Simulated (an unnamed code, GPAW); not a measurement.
# PbI2 (model structure) sheet: optical absorption, part 2 of 2

A sheet has no bulk dielectric constant, so the results for PbI2 (model structure) are given per area. The structure is a model built here, which may or may not match a known phase. The cell is first relaxed with the unnamed code.

GPAW 26.7.0; DFT, revPBE, plane-wave PAW (GPAW data sets), scalar-relativistic, RPA, optical limit.

So far: Starting point; Relaxation.

## Step 3: Ground state

The self-consistent density comes first; it also tells whether there is a gap, which decides the occupations and the need for a Drude term.

This step: DFT, revPBE, plane-wave PAW (GPAW data sets), scalar-relativistic, ground state (GPAW 26.7.0).

The cell differs from the one that the last finished run ended in (c 30.989 → 19.395 Å).

Input file gs.py:

```python
from ase import Atoms
from ase.dft.bandgap import bandgap
from gpaw import GPAW, PW, FermiDirac

atoms = Atoms(['Pb', 'I', 'I'],
              cell=[[4.764038769715, -0.000000000029, 0.000000000000],
                    [-2.382019384832, 4.125778599202, 0.000000000000],
                    [0.000000000000, 0.000000000000, 19.395000000000]],
              scaled_positions=[[0.333333333333, 0.666666666667, 0.500000000000],
                                [1.000000000000, 0.000000000000, 0.595131607500],
                                [0.666666666667, 0.333333333333, 0.404868392500]],
              pbc=[True, True, False])
atoms.calc = GPAW(mode=PW(450), xc='revPBE', kpts={'size': (6, 6, 1), 'gamma': True},
                  occupations=FermiDirac(0.05), maxiter=150, txt='gs.txt')
print('energy (eV)', atoms.get_potential_energy())
print('Fermi level (eV)', atoms.calc.get_fermi_level())
print('valence electrons', atoms.calc.get_number_of_electrons())
print('gap (eV)', bandgap(atoms.calc, output=None)[0])
print('direct gap (eV)', bandgap(atoms.calc, direct=True, output=None)[0])
atoms.calc.write('gs.gpw')
```

The run is started by

```sh
$ OMP_NUM_THREADS=1 python gs.py
```

Numbers of over 12 decimals in the logs are rounded to 6 here.

The program printed:

```text
__  _  _
 | _ |_)|_||  |
 |__||  | ||/\| - 26.7.0

Versions:
  Python: 3.12.14
  ASE:    3.29.0
  Numpy:  2.5.5
  Scipy:  1.18.1
  Libxc:  7.0.0

Input parameters:
  mode=PW(ecut=450.000000),
  kpts=MonkhorstPack(size=(6, 6, 1), gamma=True),
  maxiter=150,
  occupations=Occupations(name='fermi-dirac', width=0.05, fixmagmom=False),
  xc=XC(name='revPBE')

Diagonalizing LCAO Hamiltonian
Converting LCAO to pw mode

                   I
         Pb

              I

Atoms  # Å, Bohr magnetons
|   | symbol |        x |         y |         z |    initial magnetic moments |
| 0 |     Pb | 0.000000 |  2.750519 |  9.697500 | ( 0.0000,  0.0000,  0.0000) |
| 1 |      I | 4.764039 | -0.000000 | 11.542578 | ( 0.0000,  0.0000,  0.0000) |
| 2 |      I | 2.382019 |  1.375260 |  7.852422 | ( 0.0000,  0.0000,  0.0000) |

Unit cell  # Å
| periodic |         x |         y |         z |   lengths |     angles |
|      yes |  4.764039 | -0.000000 |  0.000000 |  4.764039 |  90.000000 |
|      yes | -2.382019 |  4.125779 |  0.000000 |  4.764039 |  90.000000 |
|       no |  0.000000 |  0.000000 | 19.395000 | 19.395000 | 120.000000 |

Number of symmetries: 6
Symmetry operations  # r_c * U_cc + t_c -> r_c
|   | kind |            matrix            |
| 0 |  σ   |  1, 1, 0,  0,-1, 0,  0, 0, 1 |
| 1 |  E   |  1, 0, 0,  0, 1, 0,  0, 0, 1 |
| 2 |  C3  |  0, 1, 0, -1,-1, 0,  0, 0, 1 |
| 3 |  σ   |  0,-1, 0, -1, 0, 0,  0, 0, 1 |
| 4 |  σ   | -1, 0, 0,  1, 1, 0,  0, 0, 1 |
| 5 |  C3  | -1,-1, 0,  1, 0, 0,  0, 0, 1 |

BZ-sampling:
  Number of BZ points: 36
  Number of IBZ points: 7

  Monkhorst-Pack size: [6, 6, 1]
  Monkhorst-Pack shift: [0.083333, 0.083333, 0.0]

K-points  # in reciprocal-cell coordinates
|   |                                coordinates |     weight |
| 0 | (  0.00000000,   0.00000000,   0.00000000) | 0.02777778 |
| 1 | (  0.16666667,   0.00000000,   0.00000000) | 0.16666667 |
| 2 | (  0.33333333,  -0.16666667,   0.00000000) | 0.16666667 |
| 3 | (  0.33333333,   0.00000000,   0.00000000) | 0.16666667 |
| 4 | (  0.33333333,   0.33333333,   0.00000000) | 0.05555556 |
| 5 | (  0.50000000,   0.33333333,   0.00000000) | 0.33333333 |
| 6 | (  0.50000000,   0.50000000,   0.00000000) | 0.08333333 |

Plane wave coefficients: 8304
Cutoff: 450.000000 eV

Spin-components: 1 (collinear spins)
Bands:           17
Projectors:      16
Spin-degeneracy: 2
Datatype:        complex128

Parallelization:
  kpt:    1
  domain: 1
  band:   1

Density:
  Valence electrons: 28.0
  Components: 1
  Grid points: [24 24 96]
  Charge: 0.0  # |e|

Potential:
  Grid points: [24 24 96]

species:
  Pb:
    name:    Lead
    id:
    Z:       82.0
    valence: 14
    core:    68
    charge:  0.0  # [|e|]
    compensation charges:
      type: gauss
      rc: 0.38  # [Å]
      lmax: 2
    cutoffs:
      filter: 2.36  # [Å]
      core: 2.43  # [Å]
    projectors
    | kind |    occ | energy [eV] | rcut [Å] |
    |   6s |  2.000 |     -11.901 |    1.259 |
    |   6p |  2.000 |      -3.435 |    1.275 |
    |   5d | 10.000 |     -21.184 |    1.217 |
    |    s |        |      15.310 |    1.259 |
    |    p |        |      23.776 |    1.275 |
    |    d |        |       6.028 |    1.217 |

    Using partial waves for Pb as LCAO basis

  I:
    name:    Iodine
    id:
    Z:       53.0
    valence: 7
    core:    46
    charge:  0.0  # [|e|]
    compensation charges:
      type: gauss
      rc: 0.37  # [Å]
      lmax: 2
    cutoffs:
      filter: 2.06  # [Å]
      core: 2.90  # [Å]
    projectors
    | kind |    occ | energy [eV] | rcut [Å] |
    |   5s |  2.000 |     -17.322 |    1.164 |
    |   5p |  5.000 |      -7.047 |    1.164 |
    |    s |        |       9.889 |    1.164 |
    |    p |        |      20.164 |    1.164 |
    |    d |        |       0.000 |    1.164 |

    Using partial waves for I as LCAO basis

Reference energy: -954380.659507  # eV

eigensolver:
  PPCG
  Converge bands: occupied
  niter=2

density mixing:
  MSR1-Mixer
  Pratt-step length: 0.05
  Maximum mixing coefficient: 0.75
  Old densities: 10
  SVD Regularization: 0.005
  Good broyden scale: 1.0
  Trust region scale: 1.0
  Backstep threshold: 4.0
  History deletion threshold: 6.0
  Fourier metric: weight=20.0, sigma=0.015

occupation numbers:
  Fermi-Dirac:
    width: 0.0500  # eV

poisson solver:
  ecut: 3600.000000  # eV

xc functional:
  name: revPBE with 2 nearest neighbor stencil

convergence criteria:
- Maximum [total energy] change in last 3 cyles: 0.0005 eV / valence electron
- Maximum integral of absolute [dens]ity change: 0.0001 electrons / valence electron
- Maximum integral of absolute [eigenst]ate change: 4e-08 eV^2 / valence electron
maximum number of iterations: 150

SCF iterations
|iter     |      energy | eigst |  dens |
|iter:   1||   -8.406988 | -0.28 |       |
|iter:   2||   -8.335799 | -2.09 | -1.29 |
|iter:   3||   -8.141266 | -1.59 | -1.34 |
|iter:   4||   -8.145199 | -2.81 | -1.84 |
|iter:   5||   -8.147765c| -4.11 | -2.27 |
|iter:   6||   -8.147765c| -4.64 | -2.96 |
|iter:   7||   -8.147783c| -5.81 | -3.47 |
|iter:   8||   -8.147784c| -6.83 | -4.12c|
|iter:   9||   -8.147784c| -7.76c| -4.62c|

Converged in 9 steps
Energy contributions relative to reference atoms: (reference = -954380.659507)

Energy contributions:
  Kinetic:          18.737803
  Coulomb:         -20.182741
  Zero:             -0.049061
  External:          0.000000
  Xc:               -6.653785
  Entropy:          -0.000000
  Spinorbit:         0.000000
  ----------------------------
  Free energy:      -8.147784
  Extrapolated:     -8.147784

dipole moment: (-12.346776, -19.780404, 0.000183)  # |e|*Ang

Fermi level: -2.046
Eigenvalues  # (at kpt = [0.000, 0.000, 0.000])
| band index |      eig [eV] | occ [0-2] |
|          0 |       -19.506 |     2.000 |
|        ... |               |           |
|          6 |       -14.486 |     2.000 |
|          7 |        -9.922 |     2.000 |
|          8 |        -4.266 |     2.000 |
|          9 |        -4.266 |     2.000 |
|         10 |        -4.261 |     2.000 |
|         11 |        -4.050 |     2.000 |
|         12 |        -4.050 |     2.000 |
|         13 |        -3.906 |     2.000 |
|         14 |        -1.008 |     0.000 |
|         15 |        -0.126 |     0.000 |
|         16 |        -0.126 |     0.000 |

Gap: 2.569 eV
Transition (v -> c):
  (s=0, k=2, n=13, [0.33, -0.17, 0.00]) -> (s=0, k=0, n=14, [0.00, 0.00, 0.00])
Direct/indirect transitions are different
Direct gap: 2.898 eV
Transition at: (s=0, k=0, n=13, [0.00, 0.00, 0.00])
vacuum-level: 2.923  # V

--- standard output ---
energy (eV) -8.147784
Fermi level (eV) -2.045798
valence electrons 28.0
gap (eV) 2.569207
direct gap (eV) 2.898073
```

Read-outs, printed or worked out from the files:

* energy: -8.148 eV
* Fermi energy: -2.046 eV
* gap on the k-mesh: 2.569 eV
* direct gap on the mesh: 2.898 eV
* electrons: 28

There is a gap, 2.57 eV on this mesh (points off the mesh can give less), so no carriers' term is needed.

## Step 4: Bands for the response

At the fixed density, many empty bands are solved on the mesh of the response, since the spectrum sums over them.

This step: DFT, revPBE, plane-wave PAW (GPAW data sets), scalar-relativistic, bands at fixed density (GPAW 26.7.0).

Input file nscf.py:

```python
from ase.dft.bandgap import bandgap
from gpaw import GPAW, FermiDirac

calc = GPAW('gs.gpw').fixed_density(kpts={'size': (16, 16, 1), 'gamma': True}, nbands=72, convergence={'bands': 66},
                                    occupations=FermiDirac(0.001), txt='nscf.txt')
print('gap (eV)', bandgap(calc, output=None)[0])
print('direct gap (eV)', bandgap(calc, direct=True, output=None)[0])
print('top band over the Fermi level (eV)', min(calc.get_eigenvalues(kpt=k)[65] for k in range(len(calc.get_ibz_k_points()))) - calc.get_fermi_level())
calc.write('full.gpw', mode='all')
```

The run is started by

```sh
$ OMP_NUM_THREADS=1 python nscf.py
```

The program printed:

```text
Diagonalizing LCAO Hamiltonian
Converting LCAO to pw mode
convergence criteria:
- Maximum integral of absolute [eigenst]ate change: 4e-08 eV^2 / valence electron
maximum number of iterations: 150

SCF iterations
|iter     |      energy | eigst |  dens |
|iter:   1||             | +3.66 |       |
|iter:   2||             | +2.27 |       |
|iter:   3||             | +1.43 |       |
|iter:   4||             | +0.51 |       |
|iter:   5||             | -0.12 |       |
|iter:   6||             | -0.58 |       |
|iter:   7||             | -0.96 |       |
|iter:   8||             | -1.27 |       |
|iter:   9||             | -1.56 |       |
|iter:  10||             | -1.82 |       |
|iter:  11||             | -2.12 |       |
|iter:  12||             | -2.34 |       |
|iter:  13||             | -2.70 |       |
|iter:  14||             | -2.98 |       |
|iter:  15||             | -3.30 |       |
|iter:  16||             | -3.61 |       |
[...]
|iter:  20||             | -4.93 |       |
|iter:  21||             | -5.31 |       |
|iter:  22||             | -5.61 |       |
|iter:  23||             | -5.94 |       |
|iter:  24||             | -6.25 |       |
|iter:  25||             | -6.62 |       |
|iter:  26||             | -6.95 |       |
|iter:  27||             | -7.18 |       |
|iter:  28||             | -7.44c|       |
SCF steps: 28
  __  _  _
 | _ |_)|_||  |
 |__||  | ||/\| - 26.7.0

Versions:
  Python: 3.12.14
  ASE:    3.29.0
  Numpy:  2.5.5
  Scipy:  1.18.1
  Libxc:  7.0.0

Input parameters:
  mode=PW(ecut=450.000000),
  convergence={'bands': 66},
  gpts=array([24, 24, 96]),
  kpts=MonkhorstPack(size=(16, 16, 1), gamma=True),
  maxiter=150,
  nbands=72,
  occupations=Occupations(name='fermi-dirac', width=0.001, fixmagmom=False),
  parallel={},
  xc=XC(name='revPBE')

--- standard output ---
gap (eV) 2.560069
direct gap (eV) 2.882343
top band over the Fermi level (eV) 16.354642
```

This step gave:

```
gap on the k-mesh      : 2.560 eV
direct gap on the mesh : 2.882 eV
```

## Step 5: Dielectric function, RPA

Local fields let the induced charge screen the field inside the cell, which as a rule lowers ε, most along directions where the density is uneven.

This step: DFT, revPBE, plane-wave PAW (GPAW data sets), scalar-relativistic, RPA, optical limit (GPAW 26.7.0).

Input file df.py:

```python
from gpaw.response.df import DielectricFunction

df = DielectricFunction('full.gpw', frequencies={'type': 'nonlinear', 'domega0': 0.03, 'omega2': 8},
                        ecut=50,
                        eta=0.15,
                        nbands=66,
                        truncation='2D',
                        txt='df.txt')
for direction in ['x', 'z']:
    df.get_polarizability(xc='RPA', direction=direction, filename=f'df_{direction}.csv')
```

The run is started by

```sh
$ OMP_NUM_THREADS=1 python df.py
```

The program printed:

```text
Using integrator: PointIntegrator
NonLinearFrequencyDescriptor(from 0.000 to 35.271 eV, 417 points)
Nonperiodic BCs:  [False False  True]
Using integrator: PointIntegrator
NonLinearFrequencyDescriptor(from 0.000 to 35.271 eV, 417 points)
Nonperiodic BCs:  [False False  True]

Calculating chi0 body with:
    Ground state adapter containing:
    Number of spins: 1
    Number of kpoints: 256
    Number of irreducible kpoints: 30
    Number of completely occupied states: 14
    Number of partially occupied states: 14

    Linear response parametrization:
    q_c: [0.0, 0.0, 0.0]
    Number of frequency points: 417
    Planewave cutoff: 50.0
    Number of bands: 66
    Number of planewaves: 317
    Broadening (eta): 0.15

Integrating chi0 body.

Symmetries of q_c:
    Direct symmetries (Uq -> q): 6
    Indirect symmetries (TUq -> q): 6
In total 12 allowed symmetries.

30 groups of equivalent kpoints. 88.28125% reduction.

Integral kind: spectral function

Calculating chi0 optical extensions with:
    Ground state adapter containing:
    Number of spins: 1
    Number of kpoints: 256
    Number of irreducible kpoints: 30
    Number of completely occupied states: 14
    Number of partially occupied states: 14

    Linear response parametrization:
    Number of frequency points: 417
    Planewave cutoff: 50.0
    Number of bands: 66
    Number of planewaves: 317
    Broadening (eta): 0.15
Integrating chi0 head and wings.

Symmetries of q_c:
    Direct symmetries (Uq -> q): 6
    Indirect symmetries (TUq -> q): 6
In total 12 allowed symmetries.

30 groups of equivalent kpoints. 88.28125% reduction.

Integral kind: spectral function wings
```

This step gave:

```
static polarisability along x : 2.475 Å
strongest absorbance peak     : 4.192 eV
peak absorbance               : 15.59 %
```

Some rows of df_x.csv (energy; Re and Im without local fields; Re and Im with them):

```text
0.000000, 3.031367, -0.000000, 2.475413, -0.000000
0.460735, 3.065561, 0.022715, 2.502108, 0.017721
0.943989, 3.181630, 0.051071, 2.592534, 0.039713
1.451455, 3.419543, 0.094152, 2.776991, 0.072733
1.984998, 3.878622, 0.177755, 3.129703, 0.135694
2.546682, 4.874752, 0.423368, 3.882775, 0.316751
3.138794, 7.150955, 2.615566, 5.519526, 1.914144
3.763875, 4.508497, 9.180713, 4.366003, 6.335506
4.424758, -2.180772, 6.586864, -0.671693, 5.965460
5.124608, -3.415319, 2.105016, -3.764000, 3.710714
5.866977, -0.985039, 0.537235, -1.444822, 0.504677
6.655862, 0.265647, 0.973786, -0.279749, 0.597222
7.495775, 1.130194, 1.935896, 0.382430, 0.837215
8.391833, -0.720530, 1.822803, -0.317739, 1.243130
9.349861, -0.481756, 1.391160, -0.291415, 0.876661
10.376517, -0.747936, 1.413570, -0.269701, 0.830068
11.479449, -1.020433, 0.818463, -0.107981, 0.757593
12.667487, -0.734525, 0.481370, -0.572601, 0.463724
13.950874, -0.545541, 0.468298, -0.317465, 0.333844
```

The absorbance of the free sheet, E ∥ x has structure finer than the step of the table below, so its rows give means over 1 eV, whole bins alone (the curve runs from 0 to 15.0 eV). Peaks (eV: height): 4.2: 15.6, 8.2: 6.63, 11.9: 8.47.

Values under the direct gap are tails of Lorentzian lines. Absorbance of the free sheet, E ∥ x against photon energy; means over each step:

```tsv
photon energy (eV)	absorbance of the free sheet, E ∥ x (%)
1	0.0313
2	0.204
3	3.04
4	13.8
5	10.3
6	1.92
7	2.68
8	6.03
9	5.21
10	5.16
11	4.95
12	6.25
13	3.38
14	2.97
```

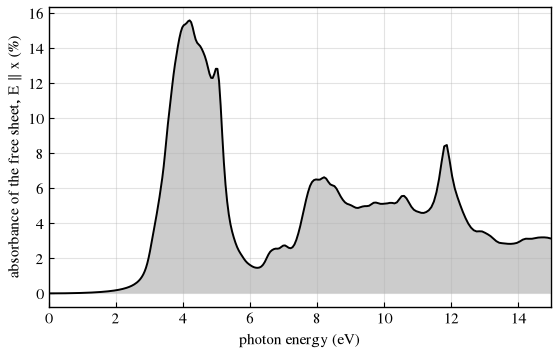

Absorbance of the free sheet, E ∥ x, plotted against photon energy.

The Im polarisability per area has structure finer than the step of the table below, so its rows give means over 1 eV, whole bins alone (the curve runs from 0 to 15.0 eV). Peaks (eV: height): E ∥ x 4.0: 7.12, 7.9: 1.38; E ∥ z 7.1: 0.473, 11.3: 0.405, 13.9: 0.817.

Values under the direct gap are tails of Lorentzian lines. Im polarisability per area against photon energy; means over each step:

```tsv
photon energy (eV)	E ∥ x (Å)	E ∥ z (Å)
1	0.0445	8.8e-4
2	0.152	0.00202
3	1.57	0.00555
4	6.34	0.0179
5	3.77	0.0192
6	0.520	0.0432
7	0.618	0.300
8	1.26	0.216
9	0.963	0.196
10	0.855	0.323
11	0.746	0.388
12	0.880	0.321
13	0.424	0.526
14	0.343	0.790
```

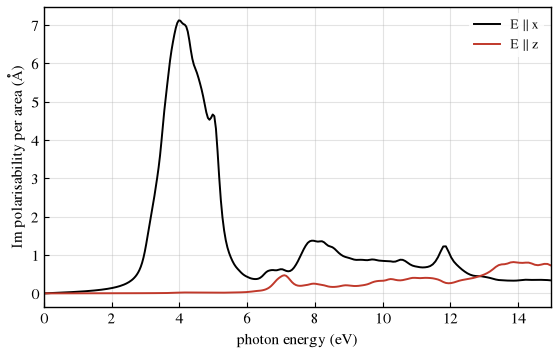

Im polarisability per area against photon energy.

The Re polarisability per area by photon energy:

```tsv
photon energy (eV)	E ∥ x (Å)	E ∥ z (Å)
0	2.48	0.414
2	3.14	0.426
4	2.24	0.471
6	-1.17	0.593
8	-0.0243	0.458
10	-0.288	0.561
12	-0.715	0.502
14	-0.309	0.371
```

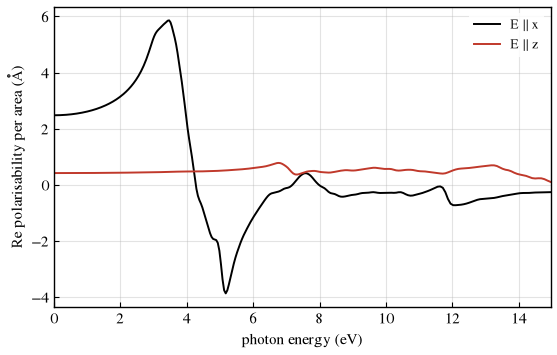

Re polarisability per area, plotted against photon energy.

## Step 6: What came out

```json
{
  "static polarisability along x": "2.48 Å",
  "strongest absorbance peak": "4.19 eV",
  "peak absorbance": "15.6 %"
}
```

**Reading.** At this level (revPBE, RPA) the PbI2 sheet has a static in-plane polarisability of 2.48 Å and absorbs 0.3 % of green light at normal incidence. In the base run the highest peak of the absorbance is 15.6 % of normally incident light, at 4.19 eV (E ∥ x, up to 15 eV). On the mesh the gap is 2.56 eV and the least direct gap 2.88 eV, so on this mesh the band edges lie at different points. Excitons and phonon-assisted transitions are missing; revPBE gaps are as a rule too small, which pulls the onset down and the polarisability up, while the missing spin-orbit coupling works the other way with such heavy atoms. Spin-orbit coupling is left out although heavy atoms are present. The sum runs over mesh points, so small or evenly spaced maxima can still be ripples of the mesh. GPAW gives the polarisability directly, with the Coulomb interaction cut off across the sheet. The mesh misses the corner K of the hexagonal zone, so gaps read from it can be too wide where band edges lie there.

[Machine, clock and banner lines and Python warnings are left out of the logs.]

[Logs are printed without paths, hosts, clocks, repeated set-up lines and the standing remarks that a program may print on its own settings, such as how far it seeks lower states.]

[Hosts, paths, dates, database ids (printed as entryN), source tags and the programs' standing remarks are cut or masked in the printed files.]
